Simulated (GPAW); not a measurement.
**Energy-loss spectra of CaSe at finite momentum**

What would EELS show for CaSe at finite q? The cell comes from an older database entry, whose edges can differ from later determinations, mostly by under a per cent.

Program: GPAW 26.7.0. Level of theory: DFT, LDA, plane-wave PAW (GPAW data sets), scalar-relativistic, RPA, finite momentum transfer. Results are calculated unless marked as measured.

The database entry behind the starting cell differs from later determinations by our own check (0.1 to 0.3 % short, probably kX units), so it need not match the best structure at ambient conditions.

## (1) The starting structure

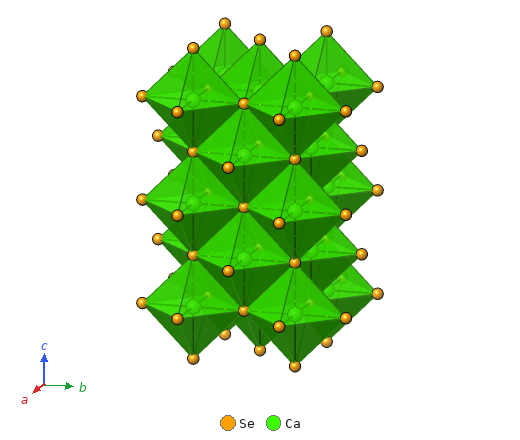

The cell as given, slightly off an axis (selenium orange, calcium green). 1×1×2 cells are drawn. This picture shows the conventional cell, with its axes. Some periodic images of atoms are drawn too.

## (2) Ground state

The self-consistent density comes first; it also tells whether there is a gap, which decides the occupations and the need for a Drude term.

This step: DFT, LDA, plane-wave PAW (GPAW data sets), scalar-relativistic, ground state (GPAW 26.7.0).

gs.py reads:

```python
from ase import Atoms
from ase.dft.bandgap import bandgap
from gpaw import GPAW, PW, FermiDirac

atoms = Atoms(['Se', 'Ca'],
              cell=[[0.000000000000, 2.956000000000, 2.956000000000],
                    [2.956000000000, 0.000000000000, 2.956000000000],
                    [2.956000000000, 2.956000000000, 0.000000000000]],
              scaled_positions=[[0.500000000000, 0.500000000000, 0.500000000000],
                                [0.000000000000, 0.000000000000, 0.000000000000]],
              pbc=[True, True, True])
atoms.calc = GPAW(mode=PW(450), xc='LDA', kpts={'size': (7, 7, 7), 'gamma': True},
                  occupations=FermiDirac(0.05), maxiter=150, txt='gs.txt')
print('energy (eV)', atoms.get_potential_energy())
print('Fermi level (eV)', atoms.calc.get_fermi_level())
print('valence electrons', atoms.calc.get_number_of_electrons())
print('gap (eV)', bandgap(atoms.calc, output=None)[0])
print('direct gap (eV)', bandgap(atoms.calc, direct=True, output=None)[0])
atoms.calc.write('gs.gpw')
```

On the command line:

```console
$ OMP_NUM_THREADS=1 python gs.py
```

Numbers of over 12 decimals in the logs are rounded to 6 here.

The log of the run:

```text
__  _  _
 | _ |_)|_||  |
 |__||  | ||/\| - 26.7.0

Versions:
  Python: 3.12.14
  ASE:    3.29.0
  Numpy:  2.5.5
  Scipy:  1.18.1
  Libxc:  7.0.0

Input parameters:
  mode=PW(ecut=450.000000),
  kpts=MonkhorstPack(size=(7, 7, 7), gamma=True),
  maxiter=150,
  occupations=Occupations(name='fermi-dirac', width=0.05, fixmagmom=False),
  xc=XC(name='LDA')

Diagonalizing LCAO Hamiltonian
Converting LCAO to pw mode

[...]
|          7 |         4.239 |     2.000 |
|          8 |         7.342 |     0.000 |

Gap: 2.402 eV
Transition (v -> c):
  (s=0, k=0, n=7, [0.00, 0.00, 0.00]) -> (s=0, k=15, n=8, [0.43, 0.43, -0.14])
Direct/indirect transitions are different
Direct gap: 3.103 eV
Transition at: (s=0, k=0, n=7, [0.00, 0.00, 0.00])

--- standard output ---
energy (eV) -10.648344
Fermi level (eV) 5.517977
valence electrons 16.0
gap (eV) 2.401594
direct gap (eV) 3.103108
[key lines of the parts left out:]
Converged in 9 steps
Free energy:     -10.648344
dipole moment: (-19.577121, -19.577121, -19.577121)  # |e|*Ang
```

It took 6.1 s on 1 thread of Arm Neoverse V1, shared host; peak memory 0.13 GiB.

Read-outs, printed or worked out from the files:

| Property | Result |
| --- | --- |
| energy | -10.65 eV |
| Fermi energy | 5.518 eV |
| gap on the k-mesh | 2.402 eV |
| direct gap on the mesh | 3.103 eV |
| electrons | 16 |

There is a gap, 2.40 eV on this mesh (points off the mesh can give less).

## (3) Bands for the response

The response needs many more empty bands than the density does.

This step: DFT, LDA, plane-wave PAW (GPAW data sets), scalar-relativistic, bands at fixed density (GPAW 26.7.0).

nscf.py reads:

```python
from ase.dft.bandgap import bandgap
from gpaw import GPAW, FermiDirac

calc = GPAW('gs.gpw').fixed_density(kpts={'size': (16, 16, 16), 'gamma': True}, nbands=41, convergence={'bands': 35},
                                    occupations=FermiDirac(0.001), txt='nscf.txt')
print('gap (eV)', bandgap(calc, output=None)[0])
print('direct gap (eV)', bandgap(calc, direct=True, output=None)[0])
print('top band over the Fermi level (eV)', min(calc.get_eigenvalues(kpt=k)[34] for k in range(len(calc.get_ibz_k_points()))) - calc.get_fermi_level())
calc.write('full.gpw', mode='all')
```

On the command line:

```console
$ OMP_NUM_THREADS=1 python nscf.py
```

The log of the run:

```text
Diagonalizing LCAO Hamiltonian
Converting LCAO to pw mode
convergence criteria:
- Maximum integral of absolute [eigenst]ate change: 4e-08 eV^2 / valence electron
maximum number of iterations: 150

SCF iterations
|iter     |      energy | eigst |  dens |
|iter:   1||             | +3.64 |       |
|iter:   2||             | +2.09 |       |
|iter:   3||             | +0.93 |       |
[...]
|iter:  11||             | -6.12 |       |
|iter:  12||             | -6.85 |       |
|iter:  13||             | -7.55c|       |
SCF steps: 13
  __  _  _
 | _ |_)|_||  |
 |__||  | ||/\| - 26.7.0

Versions:
  Python: 3.12.14
  ASE:    3.29.0
  Numpy:  2.5.5
  Scipy:  1.18.1
  Libxc:  7.0.0

Input parameters:
  mode=PW(ecut=450.000000),
  convergence={'bands': 35},
  gpts=array([21, 21, 21]),
  kpts=MonkhorstPack(size=(16, 16, 16), gamma=True),
  maxiter=150,
  nbands=41,
  occupations=Occupations(name='fermi-dirac', width=0.001, fixmagmom=False),
  parallel={},
  xc=XC(name='LDA')

--- standard output ---
gap (eV) 1.892215
direct gap (eV) 2.837449
top band over the Fermi level (eV) 26.298844
```

Run time: 3 min. Hardware: 1 thread; peak memory 0.27 GiB.

Numbers from this step:

| Item | Value |
| --- | --- |
| gap on the k-mesh | 1.892 eV |
| direct gap on the mesh | 2.837 eV |

## (4) Loss at finite momentum

The inverse dielectric function at finite momentum is what electrons and inelastic X-rays measure.

This step: DFT, LDA, plane-wave PAW (GPAW data sets), scalar-relativistic, RPA, finite momentum transfer (GPAW 26.7.0).

eels.py reads:

```python
import numpy as np
from gpaw.response.df import DielectricFunction

df = DielectricFunction('full.gpw', frequencies={'type': 'nonlinear', 'domega0': 0.03, 'omega2': 8},
                        ecut=80,
                        eta=0.1,
                        nbands=35,
                        txt='df.txt')
for i, q_c in enumerate([[0.0625000000, 0.0000000000, 0.0000000000], [0.1875000000, 0.0000000000, 0.0000000000], [0.3125000000, 0.0000000000, 0.0000000000], [0.5000000000, 0.0000000000, 0.0000000000], [0.7500000000, 0.0000000000, 0.0000000000], [1.0000000000, 0.0000000000, 0.0000000000]]):
    df.get_eels_spectrum(xc='RPA', q_c=np.array(q_c), filename=f'eels_{i}.csv')
```

On the command line:

```console
$ OMP_NUM_THREADS=1 python eels.py
```

The log of the run:

```text
Using integrator: PointIntegrator
NonLinearFrequencyDescriptor(from 0.000 to 72.254 eV, 509 points)
Nonperiodic BCs:  [False False False]
Using integrator: PointIntegrator
NonLinearFrequencyDescriptor(from 0.000 to 72.254 eV, 509 points)
Nonperiodic BCs:  [False False False]

Calculating chi0 body with:
    Ground state adapter containing:
    Number of spins: 1
    Number of kpoints: 4096
    Number of irreducible kpoints: 145
    Number of completely occupied states: 8
    Number of partially occupied states: 8

    Linear response parametrization:
    q_c: [0.0625, 0.0, 0.0]
    Number of frequency points: 509
    Planewave cutoff: 80.0
    Number of bands: 35
    Number of planewaves: 71
    Broadening (eta): 0.1

Integrating chi0 body.

Symmetries of q_c:
    Direct symmetries (Uq -> q): 6
    Indirect symmetries (TUq -> q): 0
In total 6 allowed symmetries.

816 groups of equivalent kpoints. 80.078125% reduction.

Integral kind: spectral function
```

Wall time 3.8 min (1 thread); peak memory 0.34 GiB.

Numbers from this step:

| Item | Value |
| --- | --- |
| centre of weight of the strongest loss peak in the window | 15.28 eV |

The loss function −Im 1/ε(q,E) has structure finer than the step of the table below, so its rows give means over 2 eV, whole bins alone (the curve runs from 0 to 26.3 eV). Peaks (eV: height): q = 0.12 Å⁻¹ 14.8: 1.69, 17.6: 1.22; q = 0.35 Å⁻¹ 13.6: 1.38, 14.6: 1.41, 18.2: 1.22; q = 0.58 Å⁻¹ 12.9: 1.26, 14.2: 1.07, 18.0: 1.29; q = 0.92 Å⁻¹ 12.6: 0.878, 18.0: 0.996, 19.9: 1.02, 21.3: 1.01; q = 1.38 Å⁻¹ 12.9: 0.378, 22.0: 0.768, 25.9: 0.795.

The momentum lies along (-0.58, 0.58, 0.58); shown as far as the bands summed reach, 26 eV. The loss function −Im 1/ε(q,E) by energy loss; means over each step:

```csv
energy loss (eV),q = 0.12 Å⁻¹,q = 0.35 Å⁻¹,q = 0.58 Å⁻¹,q = 0.92 Å⁻¹,q = 1.38 Å⁻¹
2,0.00437,0.00291,0.00223,0.00162,0.00119
4,0.0698,0.0524,0.0333,0.0167,0.0163
6,0.143,0.136,0.120,0.0992,0.0919
8,0.238,0.245,0.249,0.220,0.163
10,0.587,0.509,0.416,0.315,0.193
12,0.682,0.750,0.793,0.640,0.307
14,1.52,1.30,0.966,0.532,0.288
16,1.18,1.08,0.872,0.579,0.315
18,1.07,1.11,1.10,0.895,0.478
20,0.744,0.803,0.906,0.933,0.661
22,0.465,0.521,0.638,0.858,0.709
24,0.342,0.412,0.510,0.663,0.694
```

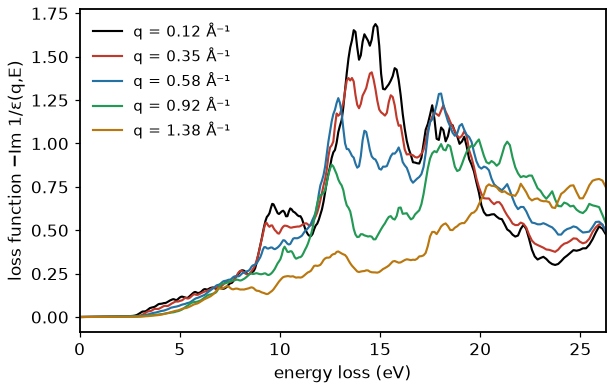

Loss function −Im 1/ε(q,E) against energy loss.

## (5) Outcome

| Item | Value |
| --- | --- |
| centre of weight of the strongest loss peak in the window (loss at finite momentum, q = 0.12 per Å) | 15.3 eV |

At q = 0.12 Å⁻¹ the loss function has distinct maxima near 13.7 eV, 14.8 eV, 15.8 eV and 17.6 eV. Heights and fine structure depend on the k-mesh and the broadening typed. The window ends at 26 eV, and stronger loss can lie above it. Excitons are missing, and the LDA gap sets the onset of loss too low as a rule.

[Machine, clock and banner lines and Python warnings are left out of the logs.]

[Logs are printed without paths, hosts, clocks, repeated set-up lines and the standing remarks that a program may print on its own settings, such as how far it seeks lower states.]

[Hosts, paths, dates, database ids (printed as entryN), source tags and the programs' standing remarks are cut or masked in the printed files.]
